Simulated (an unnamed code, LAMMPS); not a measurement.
## Elastic response of glassy 31SiO2-45B2O3-12K2O-12CaO (mol %) (193 atoms)

How stiff is glassy 31SiO2-45B2O3-12K2O-12CaO (mol %) (193 atoms), and how do its levels respond to strain?

Main program and level: unnamed code; Kohn-Sham DFT, PBE, PAW (set soft_2), plane waves.

## 1. Set-up

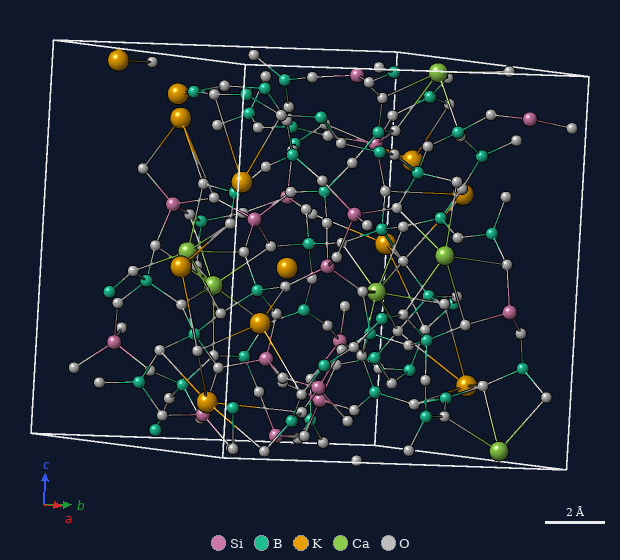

Start, viewed slightly off an axis; silicon pink, boron teal, potassium orange, calcium green, oxygen light grey. Bonds to atoms that aren't drawn are left out. Some periodic images of atoms are drawn too.

The cell holds 193 atoms: 16 Si, 46 B, 12 K, 6 Ca and 113 O. Cell: a = 13.509 Å, b = 13.509 Å, c = 13.509 Å, α = 90.0°, β = 90.0°, γ = 90.0°. 193 atoms (16 Si, 46 B, 12 K, 6 Ca, 113 O) placed at random at 2.23 g/cm³, melted at 3000 K for 20 ps at fixed volume with the Buckingham and Coulomb pair potential of Guillot and Sator (Geochim. Cosmochim. Acta 71, 1249 (2007)) with the boron terms of Wang et al. (J. Non-Cryst. Solids 498, 294 (2018)). Quenched from 3000 K to 300 K at 500 K/ps and fixed volume, held 10 ps at zero pressure.

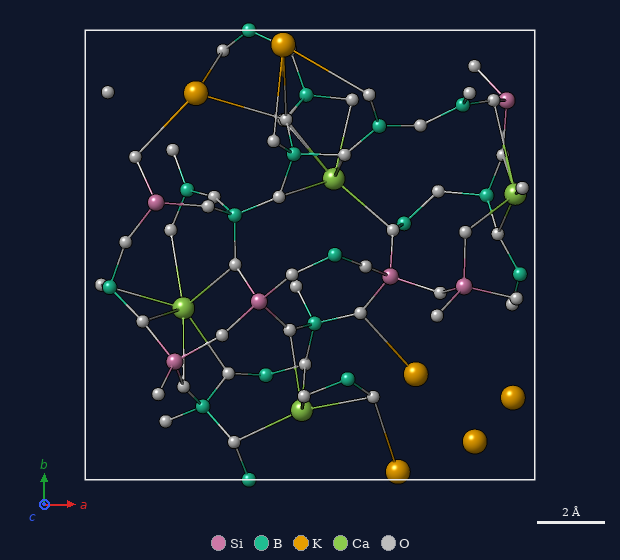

A slice 6 Å thick through the middle of the cell. Bonds to atoms that aren't drawn are left out.

Limits known from the start: The quench rate of 500 K/ps far exceeds what a furnace or splat quench reaches, so expect more defects and frozen-in strain than in a real sample. The network of bonds at the start is that of the classical potential that made the cell, and needn't be the one that DFT or experiment would give. The Brillouin zone is sampled at Γ only.

## 2. Single point at the start

The forces at the start show how far the geometry lies from a minimum of this functional.

Input file input.yaml:

```yaml
crystal:
  lattice:
    - [13.50893, 0.0, 0.0]
    - [0.0, 13.50893, 0.0]
    - [0.0, 0.0, 13.50893]
  atoms:
    - { symbol: Si, position: [0.11962, 0.81431, 0.26678] }
    - { symbol: Si, position: [0.20656, 0.59542, 0.02517] }
    - { symbol: Si, position: [0.12263, 0.15743, 0.24445] }
    - { symbol: Si, position: [0.38662, 0.39662, 0.58026] }
    - { symbol: Si, position: [0.19873, 0.26279, 0.60295] }
    - { symbol: Si, position: [0.46148, 0.41147, 0.23054] }
    - { symbol: Si, position: [0.9377, 0.84396, 0.39178] }
    - { symbol: Si, position: [0.40426, 0.60662, 0.12876] }
    - { symbol: Si, position: [0.98767, 0.84269, 0.8862] }
    - { symbol: Si, position: [0.15742, 0.61671, 0.62956] }
    - { symbol: Si, position: [0.68721, 0.44115, 0.17205] }
    - { symbol: Si, position: [0.84273, 0.43027, 0.6221] }
    - { symbol: Si, position: [0.6786, 0.45259, 0.48065] }
    - { symbol: Si, position: [0.36888, 0.2892, 0.07987] }
    - { symbol: Si, position: [0.41365, 0.72122, 0.78391] }
    - { symbol: Si, position: [0.68087, 0.50549, 0.96847] }
    - { symbol: B, position: [0.72547, 0.00973, 0.91424] }
    - { symbol: B, position: [0.75061, 0.20104, 0.92991] }
    - { symbol: B, position: [0.55532, 0.50042, 0.66528] }
    - { symbol: B, position: [0.51012, 0.34776, 0.40597] }
    - { symbol: B, position: [0.36577, 0.50074, 0.81734] }
    - { symbol: B, position: [0.33255, 0.58887, 0.5208] }
    - { symbol: B, position: [0.82141, 0.9562, 0.24471] }
    - { symbol: B, position: [0.88626, 0.58286, 0.73587] }
    - { symbol: B, position: [0.38555, 0.88662, 0.90665] }
    - { symbol: B, position: [0.49137, 0.85606, 0.40598] }
    - { symbol: B, position: [0.98243, 0.03145, 0.12684] }
    - { symbol: B, position: [0.37625, 0.77454, 0.23904] }
    - { symbol: B, position: [0.7587, 0.77302, 0.16019] }
    - { symbol: B, position: [0.83987, 0.83412, 0.58532] }
    - { symbol: B, position: [0.26162, 0.16318, 0.40915] }
    - { symbol: B, position: [0.893, 0.63236, 0.31129] }
    [... 155 atom lines left out ...]
    - { symbol: O, position: [0.40589, 0.13241, 0.24055] }
    - { symbol: O, position: [0.3585, 0.6738, 0.2173] }
    - { symbol: O, position: [0.44182, 0.80039, 0.31202] }
    - { symbol: O, position: [0.61219, 0.37097, 0.42279] }
    - { symbol: O, position: [0.62275, 0.2887, 0.72561] }
    - { symbol: O, position: [0.0864, 0.44137, 0.80257] }
kpoints:
  mp_grid: { grid: [1, 1, 1] }
hamiltonian:
  xc: pbe
scf:
  occupations: { method: fixed }
output:
  forces: true
```

Run with:

```
dft run input.yaml --threads 4 --pin off --max-ram 15872MiB --backend cpu --events-out ev --progress --plain --runs-dir out
```

Numbers of over 12 decimals in the logs are rounded to 6 here.

The program printed:

```text
Engine: dft, x86_64-unknown-linux-gnu
Pseudopotentials: kind: paw
Pseudopotential: Si, paw, valence charge 4, recommended cutoff 420 eV (normal), Si.paw
Pseudopotential: B, paw, valence charge 3, recommended cutoff 420 eV (normal), B.paw
Pseudopotential: K, paw, valence charge 9, recommended cutoff 420 eV (normal), K.paw
Pseudopotential: Ca, paw, valence charge 10, recommended cutoff 420 eV (normal), Ca.paw
Pseudopotential: O, paw, valence charge 6, recommended cutoff 420 eV (normal), O.paw
Functional definition: PBE
  parameter kappa = 0.804
  parameter beta = 0.066725
  exchange = pbe_x(kappa = kappa, mu = beta*pi^2/3)
  correlation = pbe_c(beta = beta)
Crystal: 193 atoms, lattice volume = 2465.261 Å³
Basis set: ecut = 420 eV, 48297 PW (Γ), exchange–correlation on 192×192×192 points (8 copies of the dense FFT grid, shifted against one another)
Bands: 717, of which v1, the nominal top of the filled ones, is band 524 counted from 1 (523 counted from 0)
Symmetry: 1 space group operations
Space group: P1 (ITA 1), of the structure as read, at distance tolerance 1.4e-4 Å
k-points: 1
Non-local potential: Si, projectors of the file, l = 0: 2, l = 1: 2, l = 2: 2
Non-local potential: B, projectors of the file, l = 0: 2, l = 1: 2, l = 2: 1
Non-local potential: K, projectors of the file, l = 0: 3, l = 1: 2, l = 2: 2
Non-local potential: Ca, projectors of the file, l = 0: 3, l = 1: 2, l = 2: 2
Non-local potential: O, projectors of the file, l = 0: 2, l = 1: 2, l = 2: 1
PAW form: soft (Blöchl's): semilocal exchange-correlation on the pseudo side does not see the compensation charge
PAW one-centre angular grid: Si, 110 points (default); XC on 64 Gauss nodes
PAW one-centre angular grid: B, 110 points (default); XC on 64 Gauss nodes
PAW one-centre angular grid: K, 110 points (default); XC on 64 Gauss nodes
PAW one-centre angular grid: Ca, 110 points (default); XC on 64 Gauss nodes
PAW one-centre angular grid: O, 110 points (default); XC on 64 Gauss nodes
Initial density: superposition of atomic densities (neutral atoms: chi_scale 0, normalization atom), corrected by the library's trained network
Initial wavefunctions: pseudopotential atomic-orbital guess
Functional: x = pbe(κ = 0.804, μ = 0.219515), c = pbe(β = 0.066725)
SCF iter   1: F=—  HF=-110989.903797 eV  |F-HF|=—  |Δ(HF+E_count)|=         —  Δρ=4.13e-3  dr2=8.05e-1  ethr=1.77e-3  ⟨swp⟩=6.0  Hψ=2273  notcnv=0  defer=191
preconditioner: auto → Resta (q_TF=auto, 2.366 Å⁻¹)  ε∞=3.0  [insulator: Δε(μ)=1.742 eV  Ē_g=16.617 eV  n_scr=514 (ndim 8)  ℏωp=23.8 eV  f_vac=0.153  ε∞_Penn≈3.0]
SCF iter   2: F=—  HF=-110989.774372 eV  |F-HF|=—  |Δ(HF+E_count)|=   1.29e-1  Δρ=2.31e-3  dr2=1.85e-1  ethr=7.68e-5  ⟨swp⟩=3.0  Hψ=1124  notcnv=0  defer=191
SCF iter   3: F=—  HF=-110989.743875 eV  |F-HF|=—  |Δ(HF+E_count)|=   3.05e-2  Δρ=1.08e-3  dr2=5.99e-2  ethr=1.76e-5  ⟨swp⟩=3.0  Hψ=918  notcnv=0  defer=165
automatic band count: iteration 3 solves 691 bands in place of 717: the levels show a gap, and the empty bands left out lie too high to hold charge; the band table lists the bands solved (type scf.n_extra_bands for more)
SCF iter   4: F=—  HF=-110989.730999 eV  |F-HF|=—  |Δ(HF+E_count)|=   1.29e-2  Δρ=5.00e-4  dr2=6.91e-3  ethr=5.71e-6  ⟨swp⟩=3.0  Hψ=924  notcnv=0  defer=165
SCF iter   5: F=—  HF=-110989.730409 eV  |F-HF|=—  |Δ(HF+E_count)|=   5.89e-4  Δρ=2.49e-4  dr2=1.60e-3  ethr=6.59e-7  ⟨swp⟩=3.0  Hψ=1086  notcnv=0  defer=165
SCF iter   6: F=—  HF=-110989.730453 eV  |F-HF|=—  |Δ(HF+E_count)|=   4.36e-5  Δρ=9.65e-5  dr2=2.40e-4  ethr=1.53e-7  ⟨swp⟩=3.0  Hψ=959  notcnv=0  defer=165
SCF iter   7: F=—  HF=-110989.730496 eV  |F-HF|=—  |Δ(HF+E_count)|=   4.34e-5  Δρ=4.02e-5  dr2=4.26e-5  ethr=2.29e-8  ⟨swp⟩=3.0  Hψ=955  notcnv=0  defer=165
SCF iter   8: F=—  HF=-110989.731416 eV  |F-HF|=—  |Δ(HF+E_count)|=   9.20e-4  Δρ=1.93e-5  dr2=1.01e-5  ethr=4.07e-9  ⟨swp⟩=3.0  Hψ=1061  notcnv=0  defer=165
SCF iter   9: F=—  HF=-110989.731420 eV  |F-HF|=—  |Δ(HF+E_count)|=   3.95e-6  Δρ=6.66e-6  dr2=1.21e-6  ethr=9.62e-10  ⟨swp⟩=3.0  Hψ=930  notcnv=0  defer=165
SCF iter  10: F=—  HF=-110989.731421 eV  |F-HF|=—  |Δ(HF+E_count)|=   5.30e-7  Δρ=3.53e-6  dr2=3.05e-7  ethr=1.15e-10  ⟨swp⟩=3.0  Hψ=1038  notcnv=0  defer=165
SCF iter  11: F=-110989.731421 eV  HF=-110989.731421 eV  |F-HF|=3.36e-9  |Δ(HF+E_count)|=   1.31e-7  Δρ=1.34e-6  dr2=4.52e-8  ethr=9.54e-12  ⟨swp⟩=5.0  Hψ=1973  notcnv=0
SCF 1 converged in 11 iterations: F = -110989.731421 eV  dr2 = 4.52e-8
  greatest PAW one-centre occupation: 0.995 electrons in one spin orbital (limit 2), on the Ca atom at site 79 (counted from 0), in its partial waves of l = 0
SCF converged after 11 iterations
Free energy (F): -110989.731421 eV
Harris-Foulkes:  -110989.731421 eV  (|F-HF|=3.36e-9)
Internal energy: -110989.731421 eV  (E = F + TS)
E sigma→0 (E₀):  -110989.731421 eV
Fermi energy:    5.109067 eV
--- Per-component energies (eV) ---
  E_band       = -6078.680355
  E_kinetic    = 27624.265343
  E_local      = -79874.362646  (includes V_loc(G=0)·N_el)
  E_nonlocal   = 6868.561245
  E_hartree    = 30226.298693
  E_xc         = -13118.651141
  E_vxc        = -16114.004480  (∫ρ·V_xc dr)
  E_paw        = -44303.644942  (= ΣΔE_a)
  E_vpaw       = -5036.023426  (= ΣTr[D̂ρ^β])
  E_aug_tail   = 0.287834  (compensation charges beyond the density's cutoff)
  E_ewald      = -38412.485807
  E_smearing   = -0.000000  (= −TS)
  E_closure    = -0.000000  (closes the sum)
  Σ components = -110989.731421   (vs F -110989.731421, Δ=0.00e0)
--- Forces (eV/Å), atoms counted from 1 ---
  atom   1  Si    -0.16544911     1.08153461    -3.53269040
  atom   2  Si    -0.00553903     0.62591048     0.40734738
  atom   3  Si    -0.85462837    -0.56774058    -0.22430064
  atom   4  Si     0.94228140     0.17031207    -0.90581674
  atom   5  Si     0.86896329    -0.82459172     1.08191369
  atom   6  Si     2.54493171     2.08322214     0.55499252
  atom   7  Si    -1.93322375    -2.90659420    -2.05413784
  atom   8  Si    -1.36104344     2.05369344     0.08961120
  atom   9  Si     0.69521951    -1.12378347    -1.54800545
  atom  10  Si     1.02100976     1.13460257    -2.31845247
  atom  11  Si     0.02573508     2.23908919     0.48383235
  atom  12  Si     0.56534313     0.95272240    -0.82273980
  atom  13  Si    -1.66235703     0.16499933     1.69407840
  atom  14  Si    -1.29677193     0.63450714    -0.24668633
[...]
atom 192  O      1.42360887     0.70584169     1.47512912
  atom 193  O      0.83133778    -0.55618109    -0.11905105
  max |Σ_I F_I| component: 9.70e-5 eV/Å
```

Wall time 22 s (4 threads of Intel Xeon 6975P-C (Granite Rapids), shared host); peak memory 4 GiB; 84 s of CPU time.

Reading the cycles: dr2 is the Hartree energy of the density residual (eV), the measure of convergence; HF is the Harris–Foulkes estimate of the energy, which meets the free energy F at convergence.

The r.m.s. force at the start is 1.1 eV/Å.

(Continued in part 2 of 5.)

[Logs are printed without paths, hosts, clocks, repeated set-up lines and the standing remarks that a program may print on its own settings, such as how far it seeks lower states.]

[Hosts, paths, dates, database ids (printed as entryN), source tags and the programs' standing remarks are cut or masked in the printed files.]
